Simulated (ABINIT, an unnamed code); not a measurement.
# Quasiparticle gap of Ca3BiN (Pm-3m) in ABINIT, part 3 of 3

Wanted: ground state, empty states, screening and self-energy for Ca3BiN (Pm-3m).

ABINIT 10.8.3; LDA and many-body steps on it, plane waves. Known limits of the many-body steps: not at the basis limit; exchange with frozen shells missing; screening runs away on this mesh; no spin-orbit coupling; coarse k mesh.

So far. Step 4 (Empty states on the mesh, 2×2×2 mesh, 234 bands): On this mesh the gap is 0.337 eV. Step 5 (Screening, 2×2×2 mesh, 214 bands, screening to 176.9 eV): Local fields lower ε∞ by 15 %. The value itself is an artefact of the mesh, where one narrow direct gap carries too much weight.

## (6) Self-energy, 2×2×2 mesh, 214 bands, screening to 176.9 eV

The self-energy is evaluated for the states that the input lists, and the levels follow from it, in one-shot runs by the linearised quasiparticle equation.

This step: G0W0 on LDA, plane waves, norm-conserving pseudopotentials.

run.abi

```
acell 3*1.0 Angstrom
rprim 
  4.888400000000 0.000000000000 0.000000000000
  0.000000000000 4.888400000000 0.000000000000
  0.000000000000 0.000000000000 4.888400000000
ntypat 3
znucl 20 83 7
natom 5
typat 1 1 1 2 3
xred 
  0.000000000000 0.500000000000 0.500000000000
  0.500000000000 0.000000000000 0.500000000000
  0.500000000000 0.500000000000 0.000000000000
  0.000000000000 0.000000000000 0.000000000000
  0.500000000000 0.500000000000 0.500000000000
pp_dirpath "pseudos"
pseudos "Ca.upf, Bi.upf, N.upf"
ecut 36
ngkpt 2 2 2
nshiftk 1
shiftk 0 0 0
kptopt 1
chksymbreak 0
istwfk *1
occopt 1
irdwfk 1
optdriver 4
nband 214
gwcalctyp 0
ecutsigx 36
symsigma 1
nkptgw 1
kptgw 
  0.0000000000 0.0000000000 0.0000000000
bdgw 
  23 27
ecuteps 6.5
irdscr 1
ppmodel 1
indata_prefix "in"
outdata_prefix "out"
tmpdata_prefix "tmp"
```

On the command line:

```
> OMP_NUM_THREADS=1 mpirun -n 4 abinit run.abi > log
```

Numbers of over 12 decimals in the logs are rounded to 6 here.

The log of the run:

```text
.Version 10.8.3 of ABINIT. v10.8.2 released Aug 2026.

 Symmetries : space group Pm -3 m (#221); Bravais cP (primitive cubic)
[... echo of the input left out ...]
== DATASET  1 ==================================================================
-   mpi_nproc: 4, omp_nthreads: 1 (-1 if OMP is not activated)

--- !DatasetInfo
iteration_state: {dtset: 1, }
dimensions: {natom: 5, nkpt: 4, mband: 214, nsppol: 1, nspinor: 1, nspden: 1, mpw: 8217, }
cutoff_energies: {ecut:  36.0, pawecutdg:  -1.0, }
electrons: {nelect:   5.00000000E+01, charge:   0.00000000E+00, occopt:   1.00000000E+00, tsmear:   1.00000000E-02, }

 SIGMA: Calculation of the GW corrections

 Based on a program developped by R.W. Godby, V. Olevano, G. Onida, and L. Reining.
 Incorporated in ABINIT by V. Olevano, G.-M. Rignanese, and M. Torrent.
.Using double precision arithmetic ; gwpc =  8

[... cell and pseudopotentials left out ...]
--------------------------------------------------------------------------------

 ==== K-mesh for the wavefunctions ====
 Number of points in the irreducible wedge :     4
[... list of points left out ...]
 Together with 48 symmetry operations and time-reversal symmetry
 yields     8 points in the full Brillouin Zone.

 ==== Q-mesh for screening function ====
 Number of points in the irreducible wedge :     4
[... list of points left out ...]
 Together with 48 symmetry operations and time-reversal symmetry
 yields     8 points in the full Brillouin Zone.

 vcoul_init : cutoff-mode = AUXILIARY_FUNCTION
 q-points for optical limit:   1
     1)      0.000010    0.000020    0.000030
 setmesh: FFT mesh size selected  =    50x   50x   50
          total number of points  =       125000

 Number of electrons calculated from density =   50.0000; Expected =   50.0000
 average of density, n =  0.063427
 r_s =    1.5555
 omega_plasma =   24.2936 [eV]

 === KS Band Gaps ===
  >>>> For spin  1
   Minimum direct gap =   0.3368 [eV], located at k-point      :   0.0000  0.0000  0.0000
   Fundamental gap    =   0.3368 [eV], Top of valence bands at :   0.0000  0.0000  0.0000
                                       Bottom of conduction at :   0.0000  0.0000  0.0000
 SIGMA fundamental parameters:
 PLASMON POLE MODEL  1
 number of plane-waves for SigmaX                 8217
 number of plane-waves for SigmaC and W            619
 number of plane-waves for wavefunctions          8217
 number of bands                                   214
 number of independent spin polarizations            1
 number of spinorial components                      1
 number of k-points in IBZ                           4
 number of q-points in IBZ                           4
 number of symmetry operations                      48
 number of k-points in BZ                            8
 number of q-points in BZ                            8
 number of frequencies for dSigma/dE                 9
 frequency step for dSigma/dE [eV]                0.25
 number of omega for Sigma on real axis              0
 max omega for Sigma on real axis  [eV]           0.00
 zcut for avoiding poles [eV]                     0.10

 EPSILON^-1 parameters (SCR file):
 dimension of the eps^-1 matrix on file            619
 dimension of the eps^-1 matrix used               619
 number of plane-waves for wavefunctions          8217
 number of bands                                   214
 number of q-points in IBZ                           4
 number of frequencies                               2
 number of real frequencies                          1
 number of imag frequencies                          1

 matrix elements of self-energy operator (all in [eV])

 Perturbative Calculation

--- !SelfEnergy_ee
iteration_state: {dtset: 1, }
kpoint     : [   0.000,    0.000,    0.000, ]
spin       : 1
KS_gap     :    0.337
QP_gap     :    1.232
Delta_QP_KS:    0.895
data: !SigmaeeData |
     Band     E0 <VxcDFT>   SigX SigC(E0)      Z dSigC/dE  Sig(E)    E-E0       E
       23   6.020 -13.609 -16.157   2.310   0.773  -0.293 -13.794  -0.184   5.836
       24   6.020 -13.609 -16.157   2.310   0.773  -0.293 -13.794  -0.184   5.836
       25   6.020 -13.609 -16.157   2.310   0.773  -0.293 -13.794  -0.184   5.836
       26   6.357 -10.000  -4.814  -4.298   0.800  -0.249  -9.289   0.710   7.067
       27   6.357 -10.000  -4.814  -4.298   0.800  -0.249  -9.289   0.710   7.067

== END DATASET(S) ==============================================================
================================================================================

 -outvars: echo values of variables after computation  --------
           etotal      0.0000000000E+00
            nband         214
             nkpt           4
          spgroup         221
 [... the other variables as echoed above ...]

 Calculation completed.
```

This step gave:

| Property | Result |
| --- | --- |
| G0W0 gap on the points computed | 1.231 eV |
| starting gap on the mesh | 0.3369 eV |
| k of the valence top | 0, 0, 0 |
| k of the conduction bottom | 0, 0, 0 |
| Z at the valence top | 0.773 |
| Z at the conduction bottom | 0.8 |
| least direct G0W0 gap on the computed points | 1.231 eV |

The gap on the mesh goes from 0.34 eV to 1.23 eV, a correction of +0.89 eV.

Limits: finite bands, cutoff and mesh; model gap, bands may invert with spin-orbit coupling; exchange with frozen shells missing; no spin-orbit coupling; coarse k mesh. v1 is the top filled band, c1 the lowest empty one. Levels before and after the correction, in eV, zero at the valence-band top of each column:

|  | conduction bottom | valence top |
| --- | --- | --- |
| Kohn-Sham | 0.34 | 0.00 |
| G0W0 | 1.23 | 0.00 |

|  | level | energy (eV) |
| --- | --- | --- |
| Kohn-Sham | Γ v3-v1 | 0.000 |
| Kohn-Sham | Γ c1-c2 | 0.337 |
| G0W0 | Γ v3-v1 | 0.000 |
| G0W0 | Γ c1-c2 | 1.231 |

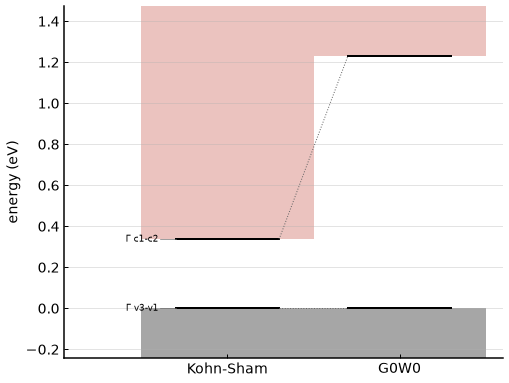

Levels before and after the correction. Shaded: valence and conduction bands.

## (8) Summary of results

```json
{
  "LDA gap": "0.34 eV, direct",
  "G0W0 gap on the mesh": "1.23 eV",
  "GW settings": "2×2×2 mesh, 214 bands, screening to 176.9 eV, Godby-Needs plasmon pole",
  "known limits": "not at the basis limit; exchange with frozen shells missing; screening runs away on this mesh; no spin-orbit coupling; coarse k mesh"
}
```

What this shows: G0W0 moves the gap on the mesh from 0.34 eV to 1.23 eV (+0.89 eV), with Z of 0.77 and 0.80 at the edges. Local fields lower the RPA ε∞ on this mesh from 366.90 to 310.36; a Γ-centred mesh this coarse tends to raise both, most where the direct gap is narrow, while a short band sum lowers them. Only 1 of the mesh's irreducible points was corrected, so a valley elsewhere could overtake. Bands and cutoff are finite, so the gap is not at the basis limit. The miss can reach some tenths of an eV and take either sign; the mesh is an error of its own. In the G0W0 run levels were corrected at 1 k point alone, so a gap called «on the mesh» is the least over those, and an edge elsewhere would be missed. The 2×2×2 mesh is coarse for this cell, which bears on the long-range parts of exchange and screening. Where an edge is built on 6p states of lead, bismuth or thallium, scalar-relativistic gaps usually stand too wide, by a few tenths to over one eV. The norm-conserving file of at least one element keeps a d shell over frozen s and p shells of the same row. Exchange with those shells is missing from the self-energy, an error of 0.3 to 0.9 eV in cases checked, whose sign depends on which edge lies on those atoms. On this mesh the RPA ε∞ passes 90, more than nearly any semiconductor shows; a coarse mesh does this where one point with a narrow direct gap carries much weight. The screening is then too strong, and the G0W0 gap should not be taken as the material's. The many-body steps are scalar-relativistic: spin-orbit coupling is not in them.

[Paths, hosts, dates, memory and timing lines, banners, echoed tables and standing remarks are left out of the program output.]

[Logs are printed without paths, hosts, clocks, repeated set-up lines and the standing remarks that a program may print on its own settings, such as how far it seeks lower states.]

[Runs of the session that timed out or met a known fault of the program may be left out.]

[Hosts, paths, dates, database ids (printed as entryN), source tags and the programs' standing remarks are cut or masked in the printed files.]

[G0W0 gaps are taken among the corrected bands and points alone; a level outside them can change the order at an edge.]

[Where the unnamed code stands beside ABINIT at settings called matched, ABINIT's density can come from a denser mesh and the files from another edition; pairs whose starting gaps differed by over 0.03 eV were left out, so agreement reads better than it is.]
